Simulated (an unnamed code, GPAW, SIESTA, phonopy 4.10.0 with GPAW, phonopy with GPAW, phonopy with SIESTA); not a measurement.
**BAs (F-43m): modes at Γ in several programs**

Aim: the zone-centre modes of BAs (F-43m) from the forces on displaced atoms, in more than one program.

Calculated with GPAW 26.7.0; DFT LDA, scalar-relativistic, plane waves, GPAW PAW setups (first level).

### Step 1. Set-up

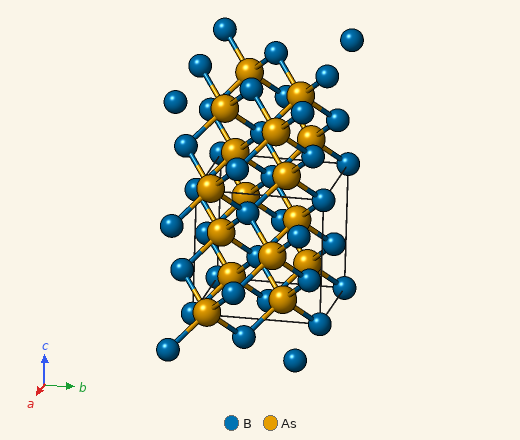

Start, viewed slightly off an axis; boron blue, arsenic orange. 2×1×2 cells are drawn. This picture shows the conventional cell, with its axes. Bonds to atoms that aren't drawn are left out. Some periodic images of atoms are drawn too.

As a file:

```cif
data_structure
_symmetry_space_group_name_H-M 'P 1'
_symmetry_Int_Tables_number 1
_cell_length_a 3.3778
_cell_length_b 3.3778
_cell_length_c 3.3778
_cell_angle_alpha 60.000
_cell_angle_beta 60.000
_cell_angle_gamma 60.000
_cell_volume 27.25
loop_
_atom_site_label
_atom_site_type_symbol
_atom_site_fract_x
_atom_site_fract_y
_atom_site_fract_z
_atom_site_occupancy
B1 B 0.00000 0.00000 0.00000 1
As2 As 0.25000 0.25000 0.25000 1
```

### Step 2. A probe with smearing

A cheap run with smearing and empty bands tells whether the crystal has a gap, which sets the smearing width and the k meshes later on.

This step: DFT LDA, scalar-relativistic, plane waves, PAW (unnamed code).

Contents of input.yaml:

```yaml
crystal:
  lattice:
    - [0.0, 2.3885, 2.3885]
    - [2.3885, 0.0, 2.3885]
    - [2.3885, 2.3885, 0.0]
  atoms:
    - { symbol: B, position: [0.0, 0.0, 0.0] }
    - { symbol: As, position: [0.25, 0.25, 0.25] }
kpoints:
  mp_grid: { grid: [6, 6, 6] }
hamiltonian:
  xc: lda
scf:
  occupations: { method: gaussian, width: 0.1 }
output:
  forces: true
  stress: true
  eigenvalues: true
```

The run is started by

```
dft run input.yaml --threads 4 --pin off --max-ram 9216MiB --backend cpu --events-out ev --progress --plain --runs-dir out
```

Numbers of over 12 decimals in the logs are rounded to 6 here.

The program printed:

```text
Engine: dft, x86_64-unknown-linux-gnu
Pseudopotentials: kind: paw
Pseudopotential: B, paw, valence charge 3, recommended cutoff 420 eV (normal), B.paw
Pseudopotential: As, paw, valence charge 15, recommended cutoff 420 eV (normal), As.paw
Functional definition: SPW92
  exchange = slater_x
  correlation = pw_c
Crystal: 2 atoms, lattice volume = 27.252 Å³
Basis set: ecut = 420 eV, 531 PW (Γ)
Bands: 13, of which v1, the nominal top of the filled ones, is band 9 counted from 1 (8 counted from 0)
Symmetry: 24 space group operations
Space group: F-43m (ITA 216), of the structure as read, at distance tolerance 3.0e-5 Å
k-points: 16 of 216 (time reversal used)
Non-local potential: B, projectors of the file, l = 0: 2, l = 1: 2, l = 2: 1
Non-local potential: As, projectors of the file, l = 0: 2, l = 1: 2, l = 2: 3, l = 3: 1
PAW form: soft (Blöchl's): semilocal exchange-correlation on the pseudo side does not see the compensation charge
[...]
E_ewald      = -1725.774997
  E_core_change = 2.121064  (= ΣΔE_core)
  E_smearing   = -0.000000  (= −TS)
  E_closure    = 0.000000  (closes the sum)
  Σ components = -4923.500317   (vs F -4923.500317, Δ=0.00e0)
--- Forces (eV/Å), atoms counted from 1 ---
  atom   1  B      0.00000000    -0.00000000    -0.00000000
  atom   2  As     0.00000000    -0.00000000     0.00000000
  max |Σ_I F_I| component: 5.94e-16 eV/Å
--- Stress (GPa, compression-positive) ---
       -3.895576       0.000000      -0.000000
       -0.000000      -3.895576       0.000000
       -0.000000       0.000000      -3.895576
  P = ⅓ Tr σ = -3.8956 GPa (-38.956 kbar)
--- Band table (eV; the first three rows and the last of 16) ---
  k-point 0: bands = [... 5 lower, -4.5470, 10.8467, 10.8467, 10.8467, 14.0971, 14.0971, 14.0971, 15.4934]
  k-point 1: bands = [... 5 lower, -4.0959, 7.8988, 10.1668, 10.1668, 14.1066, 14.9811, 14.9811, 17.4417]
  k-point 2: bands = [... 5 lower, -2.8369, 4.1309, 9.3357, 9.3357, 13.6827, 15.6504, 15.6504, 19.4008]
  k-point 15: bands = [... 5 lower, -0.3135, 2.7696, 5.6916, 5.8847, 14.6011, 14.7455, 19.4649, 19.6312]
[key lines of the parts left out:]
SCF converged after 6 iterations
Free energy (F): -4923.500317 eV
Fermi energy:    11.457807 eV
```

The job ended after 1 s (4 threads of Intel Xeon 6975P-C (Granite Rapids), shared host; peak memory 0.33 GiB).

Worked out from the results:

```yaml
pressure: -3.896 GPa
gap_on_the_k_mesh: 1.228 eV
volume_per_atom: 13.63 Å³
```

A gap of 1.2 eV opens on this mesh, so the crystal is taken as an insulator; the start stands at -3.9 GPa.

### Step 3. The level's own cell, GPAW LDA

A level has its own equilibrium cell, which is sought here; levels that aren't relaxed below take the first one's cell. Plane waves don't move with the atoms and converge with the cutoff; the PAW setups add fixed atomic parts.

This step: DFT LDA, scalar-relativistic, plane waves, GPAW PAW setups (GPAW 26.7.0).

Contents of relax.py:

```python
import os
import numpy as np
from ase.io import read, write
from gpaw import GPAW, PW, FermiDirac
from ase.constraints import FixSymmetry
from ase.optimize import BFGS
from ase.filters import FrechetCellFilter

def calculator(label):
    return GPAW(mode=PW(850), xc='LDA', kpts={'size': (10, 10, 10), 'gamma': True}, occupations=FermiDirac(0.01),
                convergence={'forces': 1e-4, 'density': 1e-7}, maxiter=200, txt=label + '.txt')

atoms = read('POSCAR')
atoms.set_constraint(FixSymmetry(atoms, symprec=1e-3))
atoms.calc = calculator('relax')
opt = BFGS(FrechetCellFilter(atoms), trajectory='relax.traj')
if not opt.run(fmax=0.002, steps=80):
    raise RuntimeError('relaxation not converged')
print('cell', atoms.cell.cellpar().round(4), 'volume per atom', round(atoms.get_volume() / len(atoms), 4))
```

Contents of POSCAR:

```
B  As
 1.0000000000000000
     0.0000000000000000    2.3885000000000001    2.3885000000000001
     2.3885000000000001    0.0000000000000000    2.3885000000000001
     2.3885000000000001    2.3885000000000001    0.0000000000000000
 B   As 
   1   1
Direct
  0.0000000000000000  0.0000000000000000 -0.0000000000000000
  0.2500000000000000  0.2500000000000000  0.2500000000000000
```

The run is started by

```
mpirun -n 4 gpaw python relax.py
```

The program printed:

```text
[clock times left out]
Step          Energy          fmax
BFGS:    0      -12.930324        0.292394
BFGS:    1      -12.933421        0.218576
BFGS:    2      -12.937091        0.005915
BFGS:    3      -12.937095        0.000119
cell [ 3.3506  3.3506  3.3506 60.     60.     60.    ] volume per atom 13.2987
cell [ 3.3506  3.3506  3.3506 60.     60.     60.    ] volume per atom 13.2987
cell [ 3.3506  3.3506  3.3506 60.     60.     60.    ] volume per atom 13.2987
cell [ 3.3506  3.3506  3.3506 60.     60.     60.    ] volume per atom 13.2987
```

The steps of the relaxation:

```
step  energy less that of the first step (eV)  volume (Å³)
   1                                   0.0000        27.25
   2                                  -0.0031        27.08
   3                                  -0.0068        26.58
   4                                  -0.0068        26.60
```

```csv
"conventional cell, symmetrised",before,after,change
a (Å),4.777,4.738,-0.8 %
b (Å),4.777,4.738,-0.8 %
c (Å),4.777,4.738,-0.8 %
volume (Å³/atom),13.63,13.30,-2.4 %
```

The relaxed structure:

```xyz
2
Lattice="0.0000 2.3692 2.3692 2.3692 0.0000 2.3692 2.3692 2.3692 0.0000" Properties=species:S:1:pos:R:3 pbc="T T T"
B     0.0000    0.0000    0.0000
As    1.1846    1.1846    1.1846
```

Worked out from the results:

| Item | Value |
| --- | --- |
| volume per atom | 13.30 Å³ |

The cutoff is raised for this step, since the stress converges more slowly than the forces and a low one would shrink the cell.

### Step 4. Displaced cells, GPAW LDA (own cell)

At the zone centre all cells move alike, so single atoms of the unit cell are moved, by 0.02 Å along the few directions that symmetry leaves unlike.

Contents of forces.py:

```python
import os
import numpy as np
from ase.io import read, write
from gpaw import GPAW, PW, FermiDirac
from glob import glob
from ase.parallel import parprint, world

def calculator(label):
    return GPAW(mode=PW(600), xc='LDA', kpts={'size': (10, 10, 10), 'gamma': True}, occupations=FermiDirac(0.01),
                convergence={'forces': 1e-4, 'density': 1e-7}, maxiter=200, txt=label + '.txt')

forces = []
for name in sorted(glob('POSCAR-*')):
    atoms = read(name, format='vasp')
    atoms.calc = calculator(name.replace('POSCAR', 'disp'))
    forces.append(atoms.get_forces())
    parprint(name, 'energy', round(atoms.get_potential_energy(), 6), 'eV  largest force', round(float(abs(forces[-1]).max()), 5), 'eV/A', flush=True)
if world.rank == 0:
    np.save('forces.npy', np.array(forces))
```

Contents of POSCAR:

```
B  As
 1.0000000000000000
     0.0000000000000000    2.3692082999999999    2.3692082999999999
     2.3692082999999999    0.0000000000000000    2.3692082999999999
     2.3692082999999999    2.3692082999999999    0.0000000000000000
 B   As 
   1   1
Direct
  0.0000000000000000  0.0000000000000000 -0.0000000000000000
  0.2500000000000000  0.2500000000000000  0.2500000000000000
```

Contents of displace.py:

```python
import phonopy
from phonopy.interface.calculator import read_crystal_structure, write_supercells_with_displacements

cell, info = read_crystal_structure('POSCAR', interface_mode='vasp')
ph = phonopy.Phonopy(cell, supercell_matrix=[1, 1, 1], primitive_matrix='P')
ph.generate_displacements(distance=0.02)
write_supercells_with_displacements('vasp', ph.supercell, ph.supercells_with_displacements)
ph.save('phonopy_disp.yaml')
print(len(ph.supercells_with_displacements), 'displaced supercells of', len(ph.supercell), 'atoms')
```

The run is started by

```
python displace.py
mpirun -n 4 gpaw python forces.py
```

The program printed:

```text
POSCAR-001 energy -12.923793 eV  largest force 0.24371 eV/A
POSCAR-002 energy -12.923793 eV  largest force 0.24371 eV/A
```

Hardware: 4 MPI ranks.

Worked out from the results:

```
net force left over, by displaced cell : 0, 0 eV/Å
```

The largest force component is 0.24 eV/Å. The forces are taken at 600 eV, well under the cutoff of the relaxation, so they carry a larger basis error.

### Step 5. Force constants by phonopy, GPAW LDA (own cell)

Forces over shifts give the constants, symmetry fills in the rest, and the drift of the forces is removed so that the acoustic modes vanish at Γ.

Contents of phonons.py:

```python
import numpy as np
import phonopy

ph = phonopy.load('phonopy_disp.yaml', produce_fc=False, is_nac=False)
f = np.load('forces.npy')
ph.forces = f - f.mean(axis=1, keepdims=True)
ph.produce_force_constants()
ph.symmetrize_force_constants()
ph.run_qpoints([[0, 0, 0]])
print('THz', np.round(ph.qpoints.frequencies[0], 3))
ph.set_irreps([0, 0, 0], degeneracy_tolerance=0.05)
ph.show_irreps()
```

The run is started by

```
python phonons.py
```

The program printed:

```text
THz [-0.    -0.     0.    21.114 21.114 21.114]

-------------------------------
  Irreducible representations
-------------------------------
q-point: [0. 0. 0.]
Point group: -43m
Point group at q-point: -43m

Original rotation matrices:

     1         2         3         4         5         6
 --------  --------  --------  --------  --------  --------
  1  0  0   0  1  0   0  0  1  -1 -1 -1  -1 -1 -1   1  0  0
  0  1  0   0  0  1  -1 -1 -1   1  0  0   0  0  1  -1 -1 -1
  0  0  1  -1 -1 -1   1  0  0   0  1  0   0  1  0   0  0  1

     7         8         9        10        11        12
 --------  --------  --------  --------  --------  --------
  0  1  0   0  0  1  -1 -1 -1   1  0  0   0  1  0   0  0  1
  1  0  0   0  1  0   1  0  0   0  1  0   0  0  1  -1 -1 -1
 -1 -1 -1   1  0  0   0  0  1  -1 -1 -1   1  0  0   0  1  0

    13        14        15        16        17        18
 --------  --------  --------  --------  --------  --------
  1  0  0   0  1  0   0  0  1  -1 -1 -1   0  1  0   0  0  1
 -1 -1 -1   1  0  0   0  1  0   0  0  1  -1 -1 -1   1  0  0
  0  1  0   0  0  1  -1 -1 -1   1  0  0   0  0  1  -1 -1 -1

    19        20        21        22        23        24
 --------  --------  --------  --------  --------  --------
 -1 -1 -1   1  0  0   0  0  1  -1 -1 -1   1  0  0   0  1  0
  0  1  0   0  0  1   1  0  0   0  1  0   0  0  1  -1 -1 -1
  1  0  0   0  1  0   0  1  0   0  0  1  -1 -1 -1   1  0  0

Transformation matrix:

 0.000  0.500  0.500
-0.500 -0.500  0.000
 0.500  0.000  0.500

Rotation matrices after transformation matrix:

     E        S4        C2        S4        C2        sgd
 --------  --------  --------  --------  --------  --------
  1  0  0   0  1  0  -1  0  0   0 -1  0   1  0  0   0  1  0
  0  1  0  -1  0  0   0 -1  0   1  0  0   0 -1  0   1  0  0
  0  0  1   0  0 -1   0  0  1   0  0 -1   0  0 -1   0  0  1

    C2        sgd       C3        sgd       C3        S4
 --------  --------  --------  --------  --------  --------
 -1  0  0   0 -1  0   0  0  1   0  0 -1   0  0  1   0  0 -1
  0  1  0  -1  0  0   1  0  0   0  1  0  -1  0  0   0 -1  0
  0  0 -1   0  0  1   0  1  0  -1  0  0   0 -1  0   1  0  0

    C3        sgd       C3        S4        C3        S4
 --------  --------  --------  --------  --------  --------
  0  0 -1   0  0  1   0  0 -1   0  0  1   0  1  0  -1  0  0
  1  0  0   0  1  0  -1  0  0   0 -1  0   0  0  1   0  0 -1
  0 -1  0   1  0  0   0  1  0  -1  0  0   1  0  0   0  1  0

    C3        sgd       C3        sgd       C3        S4
 --------  --------  --------  --------  --------  --------
  0 -1  0   1  0  0   0 -1  0   1  0  0   0  1  0  -1  0  0
  0  0  1   0  0 -1   0  0 -1   0  0  1   0  0 -1   0  0  1
 -1  0  0   0 -1  0   1  0  0   0  1  0  -1  0  0   0 -1  0

Character table:

  1 (   0.000): T2
    ( 3,   0.0) ( 1, 180.0) ( 1, 180.0) ( 1, 180.0) ( 1, 180.0) ( 1,   0.0)
    ( 1, 180.0) ( 1,   0.0) ( 0,   0.0) ( 1,   0.0) ( 0,   0.0) ( 1, 180.0)
    ( 0,   0.0) ( 1,   0.0) ( 0,   0.0) ( 1, 180.0) ( 0,   0.0) ( 1, 180.0)
    ( 0,   0.0) ( 1,   0.0) ( 0,   0.0) ( 1,   0.0) ( 0,   0.0) ( 1, 180.0)

  4 (  21.114): T2
    ( 3,   0.0) ( 1, 180.0) ( 1, 180.0) ( 1, 180.0) ( 1, 180.0) ( 1,   0.0)
    ( 1, 180.0) ( 1,   0.0) ( 0,   0.0) ( 1,   0.0) ( 0,   0.0) ( 1, 180.0)
    ( 0,   0.0) ( 1,   0.0) ( 0,   0.0) ( 1, 180.0) ( 0,   0.0) ( 1, 180.0)
    ( 0,   0.0) ( 1,   0.0) ( 0,   0.0) ( 1,   0.0) ( 0,   0.0) ( 1, 180.0)
```

Numbers from this step:

```yaml
highest_optical_zone_centre_mode_no_lo_to_term: 704.3 cm⁻¹
lowest_optical_zone_centre_mode: 704.3 cm⁻¹
```

No LO-TO term; unit eigenvectors of the mass-weighted matrix. Modes at Γ, with each element's share of the kinetic energy:

```csv
mode,frequency (cm⁻¹),symmetry,B %,As %
1,0.0,T2,13,87
2,0.0,T2,13,87
3,0.0,T2,13,87
4,704.3,T2,87,13
5,704.3,T2,87,13
6,704.3,T2,87,13
```

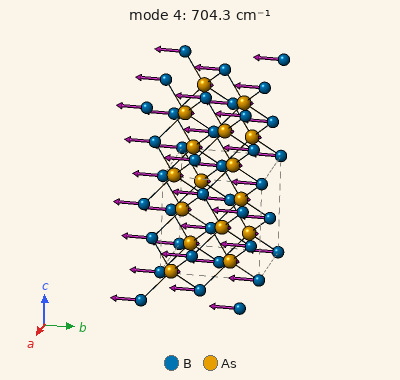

Displacement patterns of mode 4 at Γ; arrows are exaggerated. Bonds to atoms that aren't drawn are left out. 2×1×2 conventional cells are drawn. Some periodic images of atoms are drawn too.

The lowest optical mode at Γ lies at 704 cm⁻¹.

### Step 6. Relaxing the cell, SIESTA LDA DZP

A level has its own equilibrium cell, which is sought here; levels that aren't relaxed below take the first one's cell. Strictly confined atomic orbitals (DZP) keep the basis small; forces then carry an error of the basis and a ripple from the real-space grid.

This step: DFT LDA, numerical atomic orbitals (DZP), PseudoDojo norm-conserving pseudopotentials converted to PSML (SIESTA 5.4.2).

Contents of relax.py:

```python
import os
import numpy as np
from ase.io import read, write
from ase.units import Rydberg
from ase.calculators.siesta import Siesta
from ase.calculators.siesta.parameters import Species
from ase.constraints import FixSymmetry
from ase.optimize import BFGS
from ase.filters import FrechetCellFilter

def calculator(label):
    return Siesta(label='siesta', directory=label, command='mpirun -n 4 siesta < PREFIX.fdf > PREFIX.out', xc='PW92', basis_set='DZP',
                  energy_shift=0.005 * Rydberg, mesh_cutoff=800 * Rydberg, spin='non-polarized', pseudo_path=os.path.abspath('pseudo'), symlink_pseudos=True,
                  species=[Species(symbol=e, basis_set='DZP', pseudopotential=e + '.psml') for e in ['B', 'As']],
                  fdf_arguments={'kgrid.MonkhorstPack': ['10 0 0 0.0', '0 10 0 0.0', '0 0 10 0.0'], 'SCF.DM.Tolerance': 1e-6, 'MaxSCFIterations': 200, 'SCF.MustConverge': True,
                                 'ElectronicTemperature': '0.01 eV', 'SCF.Mixer.Weight': 0.2, 'SCF.Mixer.History': 8, 'Diag.ParallelOverK': True,
                                 'Grid.CellSampling': ['0.5 0.5 0.0', '0.5 0.0 0.5', '0.0 0.5 0.5']})

atoms = read('POSCAR')
atoms.set_constraint(FixSymmetry(atoms, symprec=1e-3))
atoms.calc = calculator('relax')
opt = BFGS(FrechetCellFilter(atoms), trajectory='relax.traj')
if not opt.run(fmax=0.002, steps=80):
    raise RuntimeError('relaxation not converged')
print('cell', atoms.cell.cellpar().round(4), 'volume per atom', round(atoms.get_volume() / len(atoms), 4))
```

POSCAR is that of step 4.

The run is started by

```
python relax.py
```

The program printed:

```text
[clock times left out]
Step          Energy          fmax
BFGS:    0    -2963.355603        0.280970
BFGS:    1    -2963.358533        0.206341
BFGS:    2    -2963.361878        0.002634
BFGS:    3    -2963.361879        0.000076
cell [ 3.3757  3.3757  3.3757 60.     60.     60.    ] volume per atom 13.6008
```

Relaxation path:

| step | energy less that of the first step (eV) | largest force (eV/Å) | volume (Å³) |
| --- | --- | --- | --- |
| 1 | 0.0000 | 0.0003 | 26.60 |
| 2 | -0.0029 | 0.0001 | 26.76 |
| 3 | -0.0063 | 0.0003 | 27.21 |
| 4 | -0.0063 | 0.0003 | 27.20 |

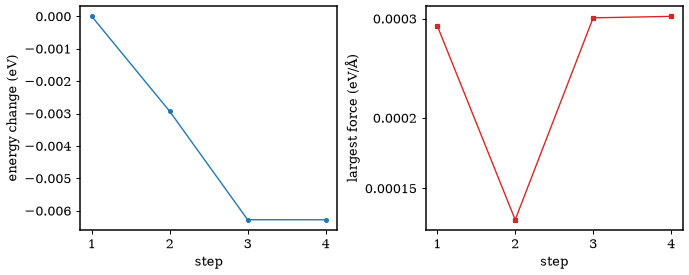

Energy and largest force along the relaxation.

```csv
"conventional cell, symmetrised",before,after,change
a (Å),4.738,4.774,+0.8 %
b (Å),4.738,4.774,+0.8 %
c (Å),4.738,4.774,+0.8 %
volume (Å³/atom),13.30,13.60,+2.3 %
```

Final coordinates:

```xyz
2
Lattice="0.0000 2.3870 2.3870 2.3870 0.0000 2.3870 2.3870 2.3870 0.0000" Properties=species:S:1:pos:R:3 pbc="T T T"
B     0.0000    0.0000    0.0000
As    1.1935    1.1935    1.1935
```

Worked out from the results:

* volume per atom: 13.60 Å³

Its volume is 2.3 % above that of the first level.

### Step 7. Forces on displaced atoms, SIESTA LDA DZP (own cell)

Contents of forces.py:

```python
import os
import numpy as np
from ase.io import read, write
from ase.units import Rydberg
from ase.calculators.siesta import Siesta
from ase.calculators.siesta.parameters import Species
from glob import glob

def calculator(label):
    return Siesta(label='siesta', directory=label, command='mpirun -n 4 siesta < PREFIX.fdf > PREFIX.out', xc='PW92', basis_set='DZP',
                  energy_shift=0.005 * Rydberg, mesh_cutoff=800 * Rydberg, spin='non-polarized', pseudo_path=os.path.abspath('pseudo'), symlink_pseudos=True,
                  species=[Species(symbol=e, basis_set='DZP', pseudopotential=e + '.psml') for e in ['B', 'As']],
                  fdf_arguments={'kgrid.MonkhorstPack': ['10 0 0 0.0', '0 10 0 0.0', '0 0 10 0.0'], 'SCF.DM.Tolerance': 1e-6, 'MaxSCFIterations': 200, 'SCF.MustConverge': True,
                                 'ElectronicTemperature': '0.01 eV', 'SCF.Mixer.Weight': 0.2, 'SCF.Mixer.History': 8, 'Diag.ParallelOverK': True,
                                 'Grid.CellSampling': ['0.5 0.5 0.0', '0.5 0.0 0.5', '0.0 0.5 0.5']})

forces = []
for name in sorted(glob('POSCAR-*')):
    atoms = read(name, format='vasp')
    atoms.calc = calculator(name.replace('POSCAR', 'disp'))
    forces.append(atoms.get_forces())
    print(name, 'energy', round(atoms.get_potential_energy(), 6), 'eV  largest force', round(float(abs(forces[-1]).max()), 5), 'eV/A', flush=True)
np.save('forces.npy', np.array(forces))
```

Contents of POSCAR:

```
B  As
 1.0000000000000000
     0.0000000000000000    2.3870106000000000    2.3870106000000004
     2.3870106000000000    0.0000000000000000    2.3870106000000004
     2.3870106000000000    2.3870106000000000    0.0000000000000000
 B   As 
   1   1
Direct
  0.0000000000000000 -0.0000000000000000  0.0000000000000000
  0.2500000000000000  0.2500000000000000  0.2500000000000000
```

displace.py is that of step 4.

The run is started by

```
python displace.py
python forces.py
```

The program printed:

```text
POSCAR-001 energy -2963.358475 eV  largest force 0.24097 eV/A
POSCAR-002 energy -2963.358465 eV  largest force 0.24109 eV/A
```

Worked out from the results:

| Property | Result |
| --- | --- |
| net force left over, by displaced cell | 1.60e-4, 2.60e-4 eV/Å |

The largest force component is 0.24 eV/Å.

(Continued in part 2 of 2.)

[Host names and launcher messages were left out of these logs when they were recorded.]

[Logs are printed without paths, hosts, clocks, repeated set-up lines and the standing remarks that a program may print on its own settings, such as how far it seeks lower states.]

[Hosts, paths, dates, database ids (printed as entryN), source tags and the programs' standing remarks are cut or masked in the printed files.]
